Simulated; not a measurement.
**Fermi-contact shifts in VF3**

Wanted: contact shifts and dipolar anisotropies of 19F in paramagnetic VF3 at 320 K.

Main program and level: unnamed code; DFT, PBEsol+U, plane-wave PAW, default files (PAW set soft_2), collinear spin, scalar-relativistic.

## 1. The starting structure

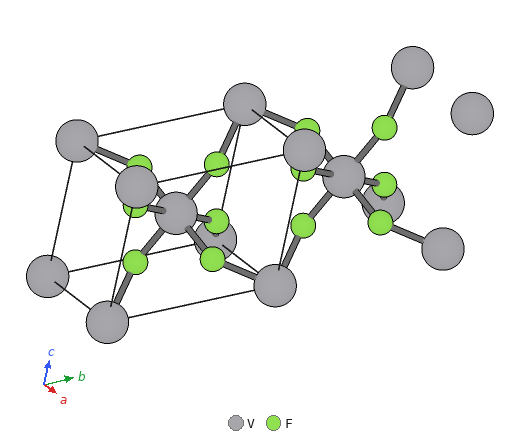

Start, viewed slightly off an axis; vanadium grey, fluorine green. 1×2×1 cells are drawn. Bonds to atoms that aren't drawn are left out. Some periodic images of atoms are drawn too.

The cell is a computed entry of the Materials Project; it need not be the form that is stable at ambient conditions. The atoms were relaxed beforehand at this level of theory at fixed cell, with all moments parallel.

## 2. The ferromagnetic state

The hyperfine field is read from the state with all V moments parallel, which stands for the saturated paramagnet. A Hubbard U holds the open shell closer to the ion than the plain functional does, which changes how much spin reaches the ligands.

input.yaml

```yaml
crystal:
  lattice:
    - [5.0519641509, 0.0, 0.0]
    - [2.4921548904, 4.402230155, 0.0]
    - [2.481607343, 1.4412332161, 4.4586518345]
  atoms:
    - { symbol: V, position: [0.0, 0.0, 0.0], spin: 2.0 }
    - { symbol: V, position: [0.5, 0.5, 0.5], spin: 2.0 }
    - { symbol: F, position: [0.6257117647, 0.256951673, 0.2469365677] }
    - { symbol: F, position: [0.1311020553, 0.3702661238, 0.7486603412] }
    - { symbol: F, position: [0.2428342543, 0.8760823874, 0.2518858375] }
    - { symbol: F, position: [0.3742882353, 0.743048327, 0.7530634323] }
    - { symbol: F, position: [0.8688979447, 0.6297338762, 0.2513396588] }
    - { symbol: F, position: [0.7571657457, 0.1239176126, 0.7481141625] }
magnetization:
  spin_polarized: true
kpoints:
  mp_grid: { grid: [5, 5, 5] }
scf:
  lower_state_search: "off"
  occupations: { method: fermi_dirac, width: 0.02 }
hamiltonian:
  xc: pbesol
  hubbard: [{ species: V, l: d, u_eff: 3.25 }]
output:
  efg: { contact_densities: true, quadrupole_moments_barn: { V: -0.052 } }
  forces: false
  write_density: true
  write_potential: true
  elf: true
  volumetric_format: npy
```

Started as:

```sh
$ dft run input.yaml --threads 4 --pin off --max-ram 8192MiB --backend cpu --events-out ev --progress --plain --runs-dir out
```

Numbers of over 12 decimals in the logs are rounded to 6 here.

The log of the run:

```text
[a pick of lines, long numbers rounded; other set-up, energy and force rows are left out]
Functional definition: PBEsol
Crystal: 8 atoms, lattice volume = 99.160 Å³
Basis set: ecut = 420 eV, 1925 PW (Γ)
Symmetry: 2 space group operations
Magnetic group: BNS 2.4 (UNI 4), of the structure as read, at distance tolerance 4.6e-5 Å
k-points: 63 of 125
Functional: x = pbesol(κ = 0.804, μ = 0.123457), c = pbesol(β = 0.046)
SCF iter   1: F=—  HF=-10582.831120 eV  |F-HF|=—  |Δ(HF+E_count)|=         —  Δρ=1.71e-1 (↑1.71e-1 ↓1.06e-1)  dr2=8.21e1  dr2_m=1.14e0  M=4.000 μB ∫|m|=5.785 μB  β_m=1.00  ethr=3.10e-3  ⟨swp⟩=6.9  Hψ=20637  notcnv=0
preconditioner: auto → Kerker (q_TF=auto, 2.562 Å⁻¹)  [metal: Δε(μ)=0.001 eV  Ē_g=10.451 eV  σ=0.020 eV  W_gap=0.01  n_scr=26 (ndim 8)  ℏωp=26.9 eV  f_vac=0.079  D(μ)=6.41/eV (n_scr^D=58)]
SCF iter   2: F=—  HF=-10573.747861 eV  |F-HF|=—  |Δ(HF+E_count)|=    9.08e0  Δρ=3.55e-2 (↑3.55e-2 ↓2.05e-2)  dr2=2.03e0  dr2_m=2.20e-1  M=4.000 μB ∫|m|=4.728 μB  β_m=0.30  ethr=3.10e-3  ⟨swp⟩=3.0  Hψ=12777  notcnv=0  defer=414
SCF iter   3: F=—  HF=-10574.144156 eV  |F-HF|=—  |Δ(HF+E_count)|=   3.96e-1  Δρ=2.75e-2 (↑2.75e-2 ↓1.49e-2)  dr2=1.23e0  dr2_m=1.55e-1  M=4.000 μB ∫|m|=4.675 μB  β_m=0.30  ethr=2.99e-3  ⟨swp⟩=2.1  Hψ=6877  notcnv=0  defer=408
SCF iter   4: F=—  HF=-10574.372797 eV  |F-HF|=—  |Δ(HF+E_count)|=   2.29e-1  Δρ=1.46e-2 (↑1.26e-2 ↓1.46e-2)  dr2=2.21e-1  dr2_m=1.04e-1  M=4.000 μB ∫|m|=4.581 μB  β_m=0.30  ethr=1.81e-3  ⟨swp⟩=2.5  Hψ=9792  notcnv=0  defer=408
SCF iter   5: F=—  HF=-10574.636623 eV  |F-HF|=—  |Δ(HF+E_count)|=   2.64e-1  Δρ=1.72e-2 (↑1.72e-2 ↓8.14e-3)  dr2=1.23e-1  dr2_m=1.24e-1  M=4.000 μB ∫|m|=4.493 μB  β_m=0.30  ethr=3.25e-4  ⟨swp⟩=2.4  Hψ=7398  notcnv=0  defer=408
SCF iter   6: F=—  HF=-10574.939219 eV  |F-HF|=—  |Δ(HF+E_count)|=   3.03e-1  Δρ=1.73e-2 (↑1.73e-2 ↓6.74e-3)  dr2=1.30e-1  dr2_m=1.15e-1  M=4.000 μB ∫|m|=4.397 μB  β_m=0.30  ethr=1.81e-4  ⟨swp⟩=3.2  Hψ=9778  notcnv=0  defer=404
SCF iter   7: F=—  HF=-10575.194535 eV  |F-HF|=—  |Δ(HF+E_count)|=   2.55e-1  Δρ=1.44e-2 (↑1.44e-2 ↓5.65e-3)  dr2=7.77e-2  dr2_m=8.18e-2  M=4.000 μB ∫|m|=4.341 μB  β_m=0.30  ethr=1.81e-4  ⟨swp⟩=2.6  Hψ=7289  notcnv=0  defer=345
SCF iter   8: F=—  HF=-10575.371340 eV  |F-HF|=—  |Δ(HF+E_count)|=   1.77e-1  Δρ=7.75e-3 (↑7.75e-3 ↓7.45e-3)  dr2=1.90e-2  dr2_m=4.51e-2  M=4.000 μB ∫|m|=4.316 μB  β_m=1.00  ethr=1.14e-4  ⟨swp⟩=2.8  Hψ=11400  notcnv=0  defer=346
SCF iter   9: F=—  HF=-10575.482938 eV  |F-HF|=—  |Δ(HF+E_count)|=   1.12e-1  Δρ=2.27e-3 (↑2.27e-3 ↓1.60e-3)  dr2=2.68e-3  dr2_m=1.93e-3  M=4.000 μB ∫|m|=4.250 μB  β_m=0.30  ethr=2.80e-5  ⟨swp⟩=2.6  Hψ=11044  notcnv=0  defer=342
SCF iter  10: F=—  HF=-10575.544095 eV  |F-HF|=—  |Δ(HF+E_count)|=   6.12e-2  Δρ=1.81e-3 (↑1.81e-3 ↓1.51e-3)  dr2=5.05e-4  dr2_m=2.23e-3  M=4.000 μB ∫|m|=4.221 μB  β_m=0.30  ethr=3.94e-6  ⟨swp⟩=2.3  Hψ=9474  notcnv=0  defer=342
[...]
SCF iter  23: F=—  HF=-10575.629509 eV  |F-HF|=—  |Δ(HF+E_count)|=   1.49e-5  Δρ=5.36e-5 (↑5.36e-5 ↓1.35e-5)  dr2=1.53e-6  dr2_m=5.92e-7  M=4.000 μB ∫|m|=4.135 μB  β_m=1.00  ethr=2.57e-9  ⟨swp⟩=2.2  Hψ=9638  notcnv=0  defer=339
SCF iter  24: F=—  HF=-10575.629523 eV  |F-HF|=—  |Δ(HF+E_count)|=   1.34e-5  Δρ=5.69e-5 (↑5.69e-5 ↓1.29e-5)  dr2=1.61e-6  dr2_m=6.91e-7  M=4.000 μB ∫|m|=4.135 μB  β_m=0.55  ethr=2.25e-9  ⟨swp⟩=2.0  Hψ=9505  notcnv=0  defer=339
SCF iter  25: F=—  HF=-10575.629541 eV  |F-HF|=—  |Δ(HF+E_count)|=   1.81e-5  Δρ=3.93e-5 (↑3.93e-5 ↓7.63e-6)  dr2=9.20e-7  dr2_m=3.27e-7  M=4.000 μB ∫|m|=4.135 μB  β_m=0.74  ethr=2.25e-9  ⟨swp⟩=2.5  Hψ=9592  notcnv=0  defer=339
SCF iter  26: F=—  HF=-10575.629560 eV  |F-HF|=—  |Δ(HF+E_count)|=   1.86e-5  Δρ=6.18e-5 (↑6.18e-5 ↓6.81e-6)  dr2=1.58e-6  dr2_m=8.33e-7  M=4.000 μB ∫|m|=4.135 μB  β_m=0.56  ethr=1.35e-9  ⟨swp⟩=3.1  Hψ=12087  notcnv=0  defer=339  recentre
SCF iter  27: F=—  HF=-10575.629564 eV  |F-HF|=—  |Δ(HF+E_count)|=   4.53e-6  Δρ=2.11e-5 (↑2.11e-5 ↓6.47e-6)  dr2=2.65e-7  dr2_m=8.76e-8  M=4.000 μB ∫|m|=4.135 μB  β_m=0.92  ethr=1.35e-9  ⟨swp⟩=2.0  Hψ=9424  notcnv=0  defer=339
SCF iter  28: F=—  HF=-10575.629571 eV  |F-HF|=—  |Δ(HF+E_count)|=   7.38e-6  Δρ=2.00e-5 (↑2.00e-5 ↓5.42e-6)  dr2=1.71e-7  dr2_m=8.35e-8  M=4.000 μB ∫|m|=4.135 μB  β_m=0.96  ethr=3.89e-10  ⟨swp⟩=3.2  Hψ=13499  notcnv=0  defer=339
SCF iter  29: F=—  HF=-10575.629572 eV  |F-HF|=—  |Δ(HF+E_count)|=   5.64e-7  Δρ=1.13e-5 (↑1.13e-5 ↓2.10e-6)  dr2=8.40e-8  dr2_m=2.55e-8  M=4.000 μB ∫|m|=4.135 μB  β_m=0.98  ethr=1.47e-10  ⟨swp⟩=8.0  Hψ=20145  notcnv=0
SCF iter  30: F=—  HF=-10575.629572 eV  |F-HF|=—  |Δ(HF+E_count)|=   2.85e-7  Δρ=1.00e-5 (↑1.00e-5 ↓2.20e-6)  dr2=5.55e-8  dr2_m=2.11e-8  M=4.000 μB ∫|m|=4.135 μB  β_m=0.99  ethr=1.23e-10  ⟨swp⟩=4.0  Hψ=15387  notcnv=0
SCF iter  31: F=-10575.629573 eV  HF=-10575.629572 eV  |F-HF|=6.53e-8  |Δ(HF+E_count)|=   1.87e-7  Δρ=9.24e-6 (↑9.24e-6 ↓1.21e-6)  dr2=3.98e-8  dr2_m=1.89e-8  M=4.000 μB ∫|m|=4.135 μB  β_m=0.99  ethr=8.16e-11  ⟨swp⟩=2.0  Hψ=10422  notcnv=0
SCF iter  32: F=-10575.629573 eV  HF=-10575.629573 eV  |F-HF|=3.59e-8  |Δ(HF+E_count)|=   5.10e-7  Δρ=8.47e-6 (↑8.47e-6 ↓2.85e-6)  dr2=4.08e-8  dr2_m=1.43e-8  M=4.000 μB ∫|m|=4.135 μB  ethr=5.86e-11  ⟨swp⟩=1.9  Hψ=17054  notcnv=0
SCF 1 converged in 32 iterations: F = -10575.629573 eV  dr2 = 4.08e-8
SCF converged after 32 iterations
Magnetization: 4.0000 μB (36.0000 up, 32.0000 down)
Absolute magnetization: 4.1417 μB (∫|ρ↑−ρ↓|, with the PAW one-centre terms)
Per-site moments (μB) at R_I (Å): [(1.525174, 0.790838), (1.527611, 0.792361), (0.00181033, 0.792361), (0.00605055, 0.797634), (0.00296479, 0.790838), (0.00181033, 0.792361), (0.00605055, 0.797634), (0.00296479, 0.790838)]
Free energy (F): -10575.629573 eV
Fermi energy:    5.668717 eV
--- PAW observables at the nuclei: V_zz in 10²¹ V/m², potentials from the cell's mean, atoms counted from 1 ---
  atom   1  V  V_zz =    -8.125943   η = 0.7996   by run symmetry: allowed   C_q = +10.2172 MHz
            electrostatic potential = -2685.000334 V   contact ρ = 65836.033217 e/Å³   contact ρ_s (e/Å³): all electrons -1.824341, valence +1.550033
  atom   2  V  V_zz =    -8.316086   η = 0.7414   by run symmetry: allowed   C_q = +10.4563 MHz
            electrostatic potential = -2685.001371 V   contact ρ = 65836.045586 e/Å³   contact ρ_s (e/Å³): all electrons -1.824183, valence +1.549585
  atom   3  F  V_zz =   +10.164745   η = 0.1012   by run symmetry: allowed
            electrostatic potential = -735.574177 V   contact ρ = 3108.922431 e/Å³   contact ρ_s (e/Å³): all electrons -0.064052, valence -0.065527
  atom   4  F  V_zz =   +10.347470   η = 0.0322   by run symmetry: allowed
            electrostatic potential = -735.620959 V   contact ρ = 3108.888514 e/Å³   contact ρ_s (e/Å³): all electrons -0.089634, valence -0.083738
  atom   5  F  V_zz =   +10.094080   η = 0.0682   by run symmetry: allowed
            electrostatic potential = -735.617113 V   contact ρ = 3108.939166 e/Å³   contact ρ_s (e/Å³): all electrons -0.061209, valence -0.060234
  atom   6  F  V_zz =   +10.164745   η = 0.1012   by run symmetry: allowed
            electrostatic potential = -735.574177 V   contact ρ = 3108.922431 e/Å³   contact ρ_s (e/Å³): all electrons -0.064052, valence -0.065527
  atom   7  F  V_zz =   +10.347470   η = 0.0322   by run symmetry: allowed
            electrostatic potential = -735.620959 V   contact ρ = 3108.888514 e/Å³   contact ρ_s (e/Å³): all electrons -0.089634, valence -0.083738
  atom   8  F  V_zz =   +10.094080   η = 0.0682   by run symmetry: allowed
            electrostatic potential = -735.617113 V   contact ρ = 3108.939166 e/Å³   contact ρ_s (e/Å³): all electrons -0.061209, valence -0.060234
--- Band table (eV; the first three rows and the last of 126) ---
  k-point 0 ↑: bands = ["-60.1566", "-60.1516", "-34.3413", "-34.2857", "-34.1707", "-34.1614", "-33.8550", "-33.8423", "-18.4959", "-17.8349", "-17.8031", "-17.6224", "-17.5802", "-17.5610", "-1.8485", "-1.6189", "-1.5271", "-1.1698", "-1.0680", "-0.8115", "-0.5771", "-0.5520", "-0.2679", "0.8661", "1.3078", "1.4705", "1.4811", "1.6154", "1.6410", "1.6454", "1.6910", "1.7451", "3.3756", "3.4750", "4.6275", "4.8333", "6.4894", "7.2628", "7.8501", "7.9707", "9.9652", "10.0371", "10.3793", "15.7930"]
  k-point 1 ↑: bands = ["-60.1562", "-60.1520", "-34.3360", "-34.2910", "-34.1697", "-34.1610", "-33.8559", "-33.8432", "-18.4162", "-17.8122", "-17.7808", "-17.7018", "-17.6124", "-17.5843", "-1.6633", "-1.5276", "-1.4501", "-0.9996", "-0.9198", "-0.7350", "-0.6418", "-0.6131", "-0.4233", "0.9571", "1.0643", "1.1026", "1.1941", "1.4347", "1.5225", "1.5501", "1.7066", "1.7555", "3.6836", "3.7552", "4.6392", "4.8082", "6.5741", "7.1779", "8.0179", "8.1230", "9.7602", "9.8088", "10.8520", "15.0876"]
  k-point 2 ↑: bands = ["-60.1552", "-60.1529", "-34.3221", "-34.3049", "-34.1681", "-34.1604", "-33.8572", "-33.8445", "-18.2031", "-17.9308", "-17.7512", "-17.7210", "-17.6742", "-17.6441", "-1.2988", "-1.2541", "-1.2159", "-0.9423", "-0.9215", "-0.7850", "-0.4616", "-0.3642", "-0.3374", "0.2877", "0.3748", "0.4308", "1.1629", "1.3337", "1.5254", "1.5378", "1.6492", "1.6666", "4.1945", "4.2419", "4.5384", "4.6330", "6.7552", "6.9753", "8.5134", "8.5785", "9.1993", "9.2349", "12.0846", "13.6271"]
  k-point 62 ↓: bands = ["-58.2241", "-58.2230", "-32.7866", "-32.7777", "-32.3528", "-32.3127", "-31.5645", "-31.5227", "-18.0580", "-17.9653", "-17.7031", "-17.6864", "-17.6494", "-17.6349", "-1.4195", "-1.2019", "-0.9325", "-0.5843", "-0.4490", "-0.2896", "-0.1892", "-0.0379", "0.1837", "0.5811", "0.7982", "0.8628", "1.3117", "1.4254", "1.5630", "1.6492", "1.6829", "1.7194", "8.1011", "8.1419", "9.1849", "9.2756", "9.3318", "9.4228", "9.6361", "9.7620", "10.4098", "10.4306", "13.5440", "14.0252"]
Occupation matrices written to <dir>
```

Wall time 47 s (4 threads of Arm Neoverse N1, shared host); peak memory 0.79 GiB.

The cell holds 4.00 μB on 2 V, so S = 1.00. The contact field is B = (2μ₀/3) μB ρ_s, 7.769 T for 1 e/Å³, and A_iso = γB/(2πS) sums over all ions. The valence part leaves out the polarisation of the shells that the files keep in the core (H has none; for Li and Na most or all inner electrons count as valence):

| site | atom | atoms in cell | links to V | field (T) | valence part (T) | A_iso (MHz) |
| --- | --- | --- | --- | --- | --- | --- |
| F(1) | 3 | 2 | bonded to 2 V at 1.92 to 1.96 Å | -0.498 | -0.509 | -19.9 |
| F(2) | 4 | 2 | bonded to 2 V at 1.93 to 1.95 Å | -0.696 | -0.651 | -27.9 |
| F(3) | 5 | 2 | bonded to 2 V at 1.92 to 1.97 Å | -0.476 | -0.468 | -19.1 |

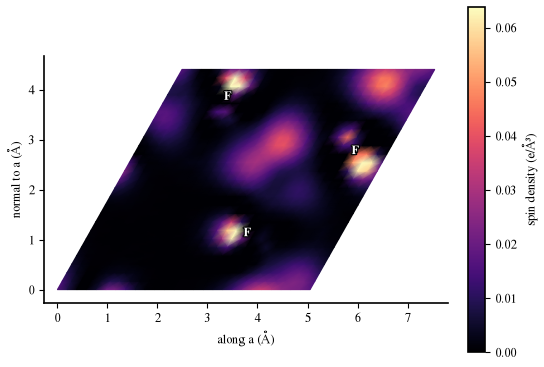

Spin density in the ab plane at fractional z = 0.247, with atoms of F within 0.2 Å of it.

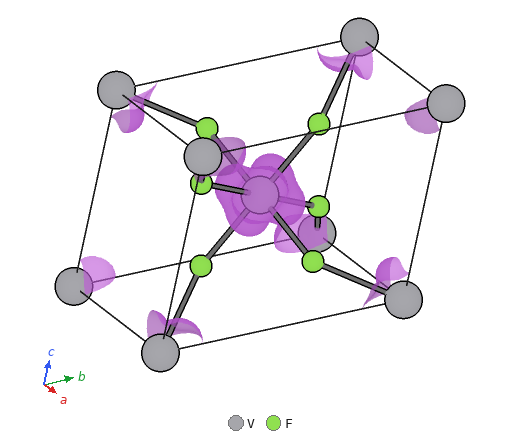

Surface of spin density = 0.25 e/Å³, which holds about 70 % of the integral of its size. Bonds to atoms that aren't drawn are left out.

(Continued in part 2 of 2.)

[Logs are printed without paths, hosts, clocks, repeated set-up lines and the standing remarks that a program may print on its own settings, such as how far it seeks lower states.]

[Hosts, paths, dates, database ids (printed as entryN), source tags and the programs' standing remarks are cut or masked in the printed files.]
